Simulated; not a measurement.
## Run report: MnB23N24 (charge +1), geometry relaxation (part 1 of 3)

- system: MnB23N24 (defect cell, 48 atoms in the cell, total charge +1)
- method: DFT PBE, scalar-relativistic, plane waves, PAW, spin-polarised

The structure derives from a Materials Project entry. It belongs to a series of runs on one base structure; here: Mn on a B site (c), charge +1, atoms relaxed at the host's cell, started again with a moment of 1 μB.

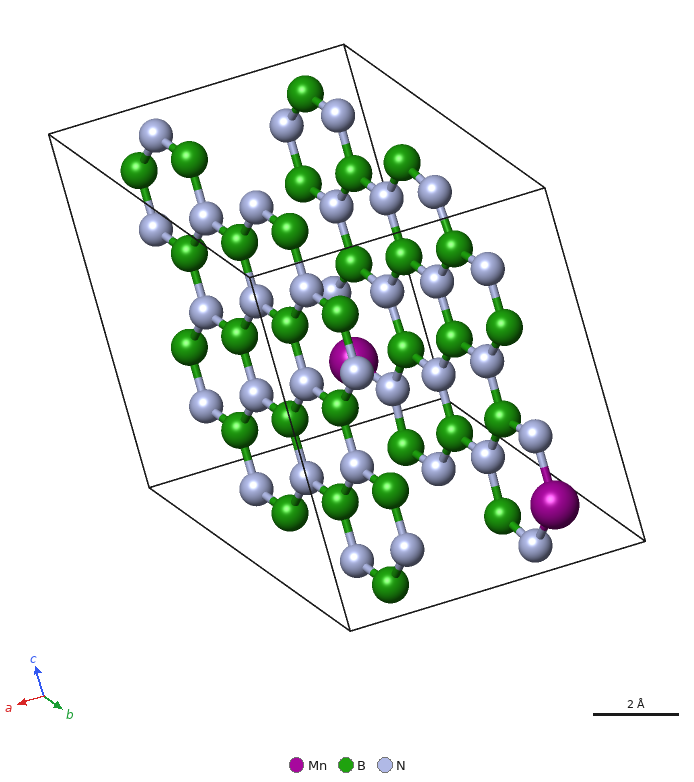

Figure 1. The input geometry (ball-and-stick view of the cell of the calculation, seen at an oblique angle). An atom can appear more than once, as a periodic image. Near neighbours in the periodic cell (some may lie outside the picture): Mn has 3 N at 1.69 Å; B has 3 N at 1.42 to 1.45 Å; N has 3 B at 1.42 to 1.45 Å; N has 2 B at 1.42 Å and 1 Mn at 1.69 Å.

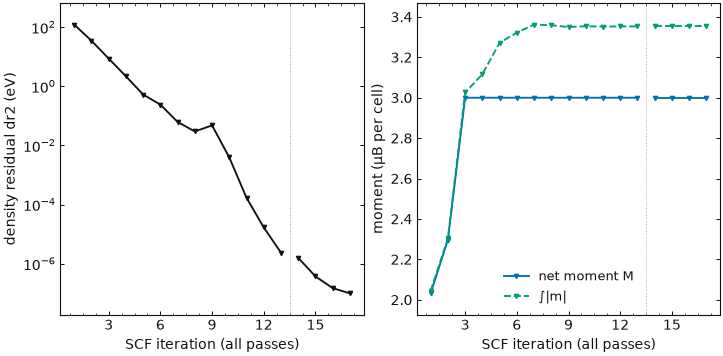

Figure 2. Convergence of the self-consistent field: density residual dr2 and magnetic moment against the SCF iteration. The dotted lines part the SCF passes of the relaxation: geometry steps, rejected trials and re-solves on a re-selected basis. The passes take 13 and 4 iterations. The net moment goes from 2.0 to 3.0 μB per cell.

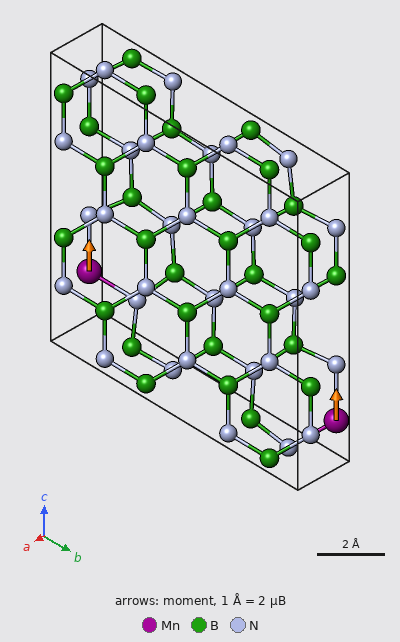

Figure 3. Magnetic moments of the sites as orange arrows (ball-and-stick view of the cell of the calculation, seen slightly off an axis); small moments hardly show. The run is collinear, so the axis drawn is arbitrary. Site moments: Mn1 (1.97 μB). They are counted near the atoms and needn't add up to the moment of the cell. Atoms are counted from 1 in the order of the input.

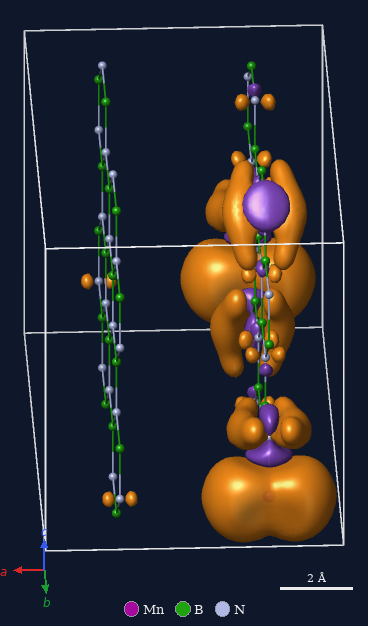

Figure 4. Isosurfaces of the magnetisation density (up minus down) at +0.01 (orange) and −0.01 e/Å³ (purple), seen at an oblique angle. Sticks mark near contacts. The outline is the calculation cell. The spin density sits on Mn: +2.0 μB in one cell of 48 atoms. The cell of the calculation (48 atoms) carries 3.0 μB net. In a PAW calculation such maps are meaningful between the atoms, not at the nuclei.

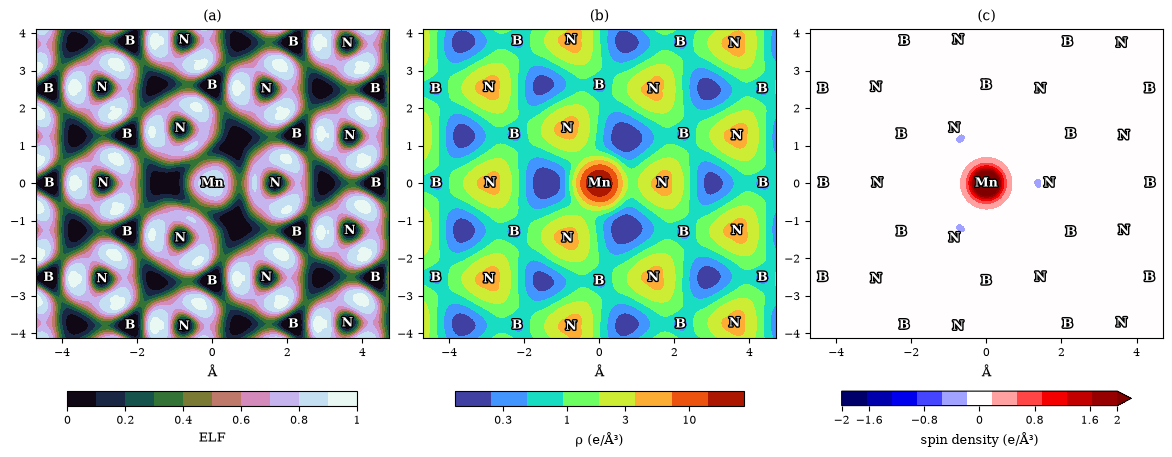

Figure 5. (a) ELF; (b) valence electron density; (c) magnetisation density (up minus down) on the (100) plane of the calculation cell. The section cuts through Mn, B and N sites. B–N (1.42 Å): the density is about 1.9 e/Å³ at the midpoint; the ELF peaks at about 0.95 between the atoms, which marks a polar covalent bond. Mn–N (1.69 Å): ρ at the midpoint is about 1.6 e/Å³; the ELF is about 0.45 at the midpoint. Away from the nuclei the density in this plane falls to 0.12 e/Å³ at its lowest. The strong features right at Mn lie inside the PAW spheres (semicore, d or f shells) and say nothing about bonding. The spin density sits on Mn: +2.0 μB in one cell of 48 atoms. The cell of the calculation (48 atoms) carries 3.0 μB net.

The input and output of the run follow.

**Input**
```yaml
crystal:
  lattice:
    - [0.0, 0.0, 8.3431635353]
    - [7.5365434309, -4.3512253786, 0.0]
    - [0.0, 8.7024507571, 0.0]
  atoms:
    - { symbol: Mn, position: [0.25, 0.0, 0.1666666667], spin: 1.0 }
    - { symbol: B, position: [0.25, 0.5018350215, 0.1666666667] }
    - { symbol: B, position: [0.25, 0.3458148307, 0.3400083581] }
    - { symbol: B, position: [0.25, 0.1733416914, 0.5124814974] }
    - { symbol: B, position: [0.25, 0.0, 0.6685016882] }
    - { symbol: B, position: [0.25, 0.8266583086, 0.3391398059] }
    - { symbol: B, position: [0.25, 0.6666666667, 0.5] }
    - { symbol: B, position: [0.25, 0.4981649785, 0.6648316451] }
    - { symbol: B, position: [0.25, 0.3333333333, 0.8333333333] }
    - { symbol: B, position: [0.25, 0.1724731393, -0.0066750248] }
    - { symbol: B, position: [0.25, 0.8275268607, 0.820851836] }
    - { symbol: B, position: [0.25, 0.6541851693, -0.0058064726] }
    - { symbol: B, position: [0.75, 0.1669508428, 0.1666666667] }
    - { symbol: B, position: [0.75, 0.6665864148, 0.1666666667] }
    - { symbol: B, position: [0.75, 0.5001139201, 0.3333494784] }
    - { symbol: B, position: [0.75, 0.3334135852, 0.5000802518] }
    - { symbol: B, position: [0.75, 0.1666828118, 0.6667805868] }
    - { symbol: B, position: [0.75, 0.0, 0.3336175094] }
    - { symbol: B, position: [0.75, 0.8333171882, 0.500097775] }
    - { symbol: B, position: [0.75, 0.6665688917, 0.6665527465] }
    - { symbol: B, position: [0.75, 0.4998860799, 0.8332355583] }
    - { symbol: B, position: [0.75, 0.3334311083, -1.61451e-05] }
    - { symbol: B, position: [0.75, 0.0, 0.8332530815] }
    - { symbol: B, position: [0.75, 0.8330491572, 0.9997158239] }
    - { symbol: "N", position: [0.75, 0.0, 0.1666666667] }
    - { symbol: "N", position: [0.75, 0.5000057948, 0.1666666667] }
    - { symbol: "N", position: [0.75, 0.3333547966, 0.3333437508] }
    - { symbol: "N", position: [0.75, 0.1666770841, 0.5000214633] }
    - { symbol: "N", position: [0.75, 0.0, 0.6666724615] }
    - { symbol: "N", position: [0.75, 0.8333229159, 0.3333443792] }
    - { symbol: "N", position: [0.75, 0.6666666667, 0.5] }
    - { symbol: "N", position: [0.75, 0.4999942052, 0.6666608718] }
    - { symbol: "N", position: [0.75, 0.3333333333, 0.8333333333] }
    - { symbol: "N", position: [0.75, 0.1666777125, -1.04174e-05] }
    - { symbol: "N", position: [0.75, 0.8333222875, 0.8333118701] }
    - { symbol: "N", position: [0.75, 0.6666452034, -1.10459e-05] }
    - { symbol: "N", position: [0.25, 0.193854698, 0.1666666667] }
    - { symbol: "N", position: [0.25, 0.6670394952, 0.1666666667] }
    - { symbol: "N", position: [0.25, 0.5057571158, 0.3341866844] }
    - { symbol: "N", position: [0.25, 0.3329605048, 0.4996271714] }
    - { symbol: "N", position: [0.25, 0.1675200177, 0.6724237824] }
    - { symbol: "N", position: [0.25, 0.0, 0.3605213646] }
    - { symbol: "N", position: [0.25, 0.8324799823, 0.5049037647] }
    - { symbol: "N", position: [0.25, 0.661762902, 0.6609095509] }
    - { symbol: "N", position: [0.25, 0.4942428842, 0.8284295686] }
    - { symbol: "N", position: [0.25, 0.338237098, -0.0008533511] }
    - { symbol: "N", position: [0.25, 0.0, 0.8337061619] }
    - { symbol: "N", position: [0.25, 0.806145302, 0.9728119687] }
  host:
    lattice:
      - [2.5121811436, 0.0, 0.0]
      - [-1.2560905718, 2.1756126893, 0.0]
      - [0.0, 0.0, 8.3431635353]
    atoms:
      - { symbol: B, position: [0.3333333333, 0.6666666667, 0.25] }
      - { symbol: B, position: [0.6666666667, 0.3333333333, 0.75] }
      - { symbol: "N", position: [0.3333333333, 0.6666666667, 0.75] }
      - { symbol: "N", position: [0.6666666667, 0.3333333333, 0.25] }
total_charge: 1
basis:
  ecutwfc: 420
  xc_grid: 2
kpoints:
  mp_grid: { grid: [2, 2, 2], shift: [0.0, 0.0, 0.0] }
hamiltonian:
  xc: pbe
scf:
  occupations: { method: gaussian, width: 0.01 }
output:
  forces: true
  stress: false
  eigenvalues: true
  populations: true
  charged_corrections:
    defect_position: [0.25, 0.0, 0.16666667]
    epsilon: [[5.4678, 0.0, 0.0], [0.0, 5.4678, 0.0], [0.0, 0.0, 2.1413]]
  write_density: true
  write_potential: true
  elf: true
  volumetric_format: npy
magnetization:
  spin_polarized: true
relax:
  adjacent_minimum: "off"
  f_tol: 0.025
  max_steps: 45
```

Launched with:
```bash
dft run input.yaml --threads 4 --pin off --max-ram 10240MiB --backend cpu --events-out ev --progress --plain --runs-dir out
```

**What the program printed**
```
Engine: dft, x86_64-unknown-linux-gnu
Pseudopotentials: kind: paw
Pseudopotential: Mn, paw, valence charge 15, recommended cutoff 420 eV (normal), Mn.paw
Pseudopotential: B, paw, valence charge 3, recommended cutoff 420 eV (normal), B.paw
Pseudopotential: N, paw, valence charge 5, recommended cutoff 420 eV (normal), N.paw
Functional definition: PBE
  parameter kappa = 0.804
  parameter beta = 0.06672455060314922
  exchange = pbe_x(kappa = kappa, mu = beta*pi^2/3)
  correlation = pbe_c(beta = beta)
Crystal: 48 atoms, lattice volume = 547.198 Å³
Basis set: ecut = 420 eV, 10701 PW (Γ), exchange–correlation on 120×120×120 points (8 copies of the dense FFT grid, shifted against one another)
Bands: 150, of which v1, the nominal top of the filled ones, is band 102 counted from 1 (101 counted from 0)
Symmetry: 12 space group operations
Space group: P-62m (ITA 189), of the structure as read, at distance tolerance 8.2e-5 Å
Magnetic group: BNS 189.221 (UNI 1451), of the structure as read, at distance tolerance 8.2e-5 Å
k-points: 4 of 8
Non-local potential: Mn, projectors of the file, l = 0: 3, l = 1: 2, l = 2: 3, l = 3: 1
Non-local potential: B, projectors of the file, l = 0: 2, l = 1: 2, l = 2: 1
Non-local potential: N, projectors of the file, l = 0: 2, l = 1: 2, l = 2: 1
PAW form: soft (Blöchl's): semilocal exchange-correlation on the pseudo side does not see the compensation charge
PAW one-centre angular grid: Mn, 590 points (default); XC on 64 Gauss nodes
PAW one-centre angular grid: B, 110 points (default); XC on 64 Gauss nodes
PAW one-centre angular grid: N, 110 points (default); XC on 64 Gauss nodes
Starting moments: Σ|m| = 1 μB on 1 of 48 sites
Initial wavefunctions: pseudopotential atomic-orbital guess
Functional: x = pbe(κ = 0.804, μ = 0.2195149727645171), c = pbe(β = 0.06672455060314922)
SCF iter   1: F=—  HF=-16791.442464 eV  |F-HF|=—  |Δ(HF+E_count)|=         —  Δρ=7.92e-2 (↑7.92e-2 ↓6.72e-2)  dr2=1.22e2  dr2_m=1.08e0  M=2.032 μB ∫|m|=2.044 μB  β_m=0.30  ethr=3.10e-3  ⟨swp⟩=6.8  Hψ=5608  notcnv=0  defer=153
Mixer restart at iter 1: flushing history
preconditioner: auto → Resta (q_TF=auto, 2.313 Å⁻¹)  ε∞=2.9  [insulator: Δε(μ)=0.024 eV  Ē_g=16.053 eV  σ=0.010 eV  W_gap=0.91  n_scr=108 (ndim 8)  ℏωp=22.2 eV  f_vac=0.096  D(μ)=20.22/eV (n_scr^D=150)  ε∞_Penn≈2.9]
spin=Collinear: Resta preconditioning applied to the charge; magnetization (m = ρ↑ − ρ↓) channel mixes plain (no charge-response kernel on spin).
SCF iter   2: F=—  HF=-16770.433648 eV  |F-HF|=—  |Δ(HF+E_count)|=    2.10e1  Δρ=4.10e-2 (↑4.10e-2 ↓3.98e-2)  dr2=3.48e1  dr2_m=7.99e-1  M=2.297 μB ∫|m|=2.304 μB  β_m=0.43  ethr=3.10e-3  ⟨swp⟩=3.0  Hψ=2337  notcnv=0  defer=342
preconditioner: auto → Kerker (q_TF=auto, 2.313 Å⁻¹)  [metal: Δε(μ)=0.007 eV  Ē_g=15.558 eV  σ=0.010 eV  W_gap=0.37  n_scr=108 (ndim 8)  ℏωp=22.2 eV  f_vac=0.103  D(μ)=48.94/eV (n_scr^D=598)]
spin=Collinear: Kerker preconditioning applied to the charge; magnetization (m = ρ↑ − ρ↓) channel mixes plain (no charge-response kernel on spin).
SCF iter   3: F=—  HF=-16760.288650 eV  |F-HF|=—  |Δ(HF+E_count)|=    1.01e1  Δρ=2.61e-2 (↑2.61e-2 ↓1.90e-2)  dr2=8.66e0  dr2_m=7.85e-1  M=3.000 μB ∫|m|=3.026 μB  β_m=0.50  ethr=3.10e-3  ⟨swp⟩=3.0  Hψ=2257  notcnv=0  defer=342
SCF iter   4: F=—  HF=-16758.801652 eV  |F-HF|=—  |Δ(HF+E_count)|=    1.49e0  Δρ=1.03e-2 (↑7.86e-3 ↓1.03e-2)  dr2=2.18e0  dr2_m=1.38e-1  M=3.000 μB ∫|m|=3.116 μB  β_m=0.59  ethr=3.10e-3  ⟨swp⟩=3.0  Hψ=2074  notcnv=0  defer=342
SCF iter   5: F=—  HF=-16758.326386 eV  |F-HF|=—  |Δ(HF+E_count)|=   4.75e-1  Δρ=4.01e-3 (↑4.01e-3 ↓3.34e-3)  dr2=5.25e-1  dr2_m=2.00e-2  M=3.000 μB ∫|m|=3.272 μB  β_m=0.80  ethr=1.07e-3  ⟨swp⟩=3.4  Hψ=1945  notcnv=0  defer=339
SCF iter   6: F=—  HF=-16758.375400 eV  |F-HF|=—  |Δ(HF+E_count)|=   4.90e-2  Δρ=2.60e-3 (↑2.12e-3 ↓2.60e-3)  dr2=2.40e-1  dr2_m=1.40e-3  M=3.000 μB ∫|m|=3.322 μB  β_m=0.87  ethr=2.59e-4  ⟨swp⟩=2.4  Hψ=1703  notcnv=0  defer=339
SCF iter   7: F=—  HF=-16758.422568 eV  |F-HF|=—  |Δ(HF+E_count)|=         —  Δρ=1.04e-3 (↑1.04e-3 ↓7.62e-4)  dr2=6.22e-2  dr2_m=8.54e-4  M=3.000 μB ∫|m|=3.362 μB  β_m=0.87  ethr=1.18e-4  ⟨swp⟩=2.8  Hψ=1779  notcnv=0  defer=339
Mixer restart at iter 7: flushing history
preconditioner: auto → Resta (q_TF=auto, 2.313 Å⁻¹)  ε∞=3.2  [insulator: Δε(μ)=0.957 eV  Ē_g=14.905 eV  σ=0.010 eV  W_gap=1.00  n_scr=108 (ndim 8)  ℏωp=22.2 eV  f_vac=0.233  D(μ)=0.00/eV (n_scr^D=0)  ε∞_Penn≈3.2]
spin=Collinear: Resta preconditioning applied to the charge; magnetization (m = ρ↑ − ρ↓) channel mixes plain (no charge-response kernel on spin).
SCF iter   8: F=—  HF=-16758.416560 eV  |F-HF|=—  |Δ(HF+E_count)|=   6.01e-3  Δρ=1.05e-3 (↑1.05e-3 ↓8.64e-4)  dr2=2.96e-2  dr2_m=1.14e-4  M=3.000 μB ∫|m|=3.359 μB  β_m=0.93  ethr=3.06e-5  ⟨swp⟩=3.0  Hψ=2185  notcnv=0  defer=339
SCF iter   9: F=—  HF=-16758.418815 eV  |F-HF|=—  |Δ(HF+E_count)|=   2.26e-3  Δρ=1.85e-3 (↑1.85e-3 ↓1.18e-3)  dr2=4.76e-2  dr2_m=6.74e-4  M=3.000 μB ∫|m|=3.350 μB  β_m=0.72  ethr=1.46e-5  ⟨swp⟩=4.0  Hψ=2215  notcnv=0  defer=339
SCF iter  10: F=—  HF=-16758.409717 eV  |F-HF|=—  |Δ(HF+E_count)|=   9.10e-3  Δρ=4.44e-4 (↑4.44e-4 ↓4.00e-4)  dr2=3.91e-3  dr2_m=1.28e-5  M=3.000 μB ∫|m|=3.354 μB  β_m=0.60  ethr=1.46e-5  ⟨swp⟩=3.1  Hψ=2168  notcnv=0  defer=342
SCF iter  11: F=—  HF=-16758.408793 eV  |F-HF|=—  |Δ(HF+E_count)|=   9.24e-4  Δρ=7.95e-5 (↑7.95e-5 ↓7.13e-5)  dr2=1.69e-4  dr2_m=3.52e-6  M=3.000 μB ∫|m|=3.352 μB  β_m=0.80  ethr=1.93e-6  ⟨swp⟩=2.0  Hψ=2068  notcnv=0  defer=347
SCF iter  12: F=—  HF=-16758.408880 eV  |F-HF|=—  |Δ(HF+E_count)|=   8.76e-5  Δρ=2.90e-5 (↑2.82e-5 ↓2.90e-5)  dr2=1.68e-5  dr2_m=2.21e-7  M=3.000 μB ∫|m|=3.353 μB  β_m=0.74  ethr=8.33e-8  ⟨swp⟩=2.0  Hψ=1621  notcnv=0  defer=347
SCF iter  13: F=-16758.408882 eV  HF=-16758.408883 eV  |F-HF|=8.42e-7  |Δ(HF+E_count)|=   2.67e-6  Δρ=1.09e-5 (↑8.92e-6 ↓1.09e-5)  dr2=2.36e-6  dr2_m=4.29e-8  M=3.000 μB ∫|m|=3.353 μB  ethr=7.70e-9  ⟨swp⟩=28.5  Hψ=14544  notcnv=0
SCF 1 converged in 13 iterations: F = -16758.408882 eV  dr2 = 2.36e-6
  greatest PAW one-centre occupation: 1.001 electrons in one spin orbital (limit 2), on the Mn atom at site 0 (counted from 0), in its partial waves of l = 1
relax step   1: F+E_penalty+E_count = -16758.40888227 eV  Δ(F+E_penalty+E_count) = +0.000e0 eV  max|allowed force component| = 1.769e-2 eV/Å  Δτ_max = 0.0000 Å  (13 SCF iters, dr2 threshold 1.56e-5 eV, accepted)
Initial density: handed on by an earlier stage of this run
Starting moments: Σ|m| = 1 μB on 1 of 48 sites; this step starts from the density that it was given
Initial wavefunctions: those handed on with the density
iter 1 solved again at ethr=7.76e-10 eV; its pass at ethr=3.10e-3 eV (dr2=1.57e-6 eV) is discarded
```

A run of the PBE relaxation behind this (48 atoms in its input) took 46 s (wall time) on 4 threads of Arm Neoverse V1, with a peak memory of 2 GiB. The machine was shared, so the time is rough. The program was a development build.
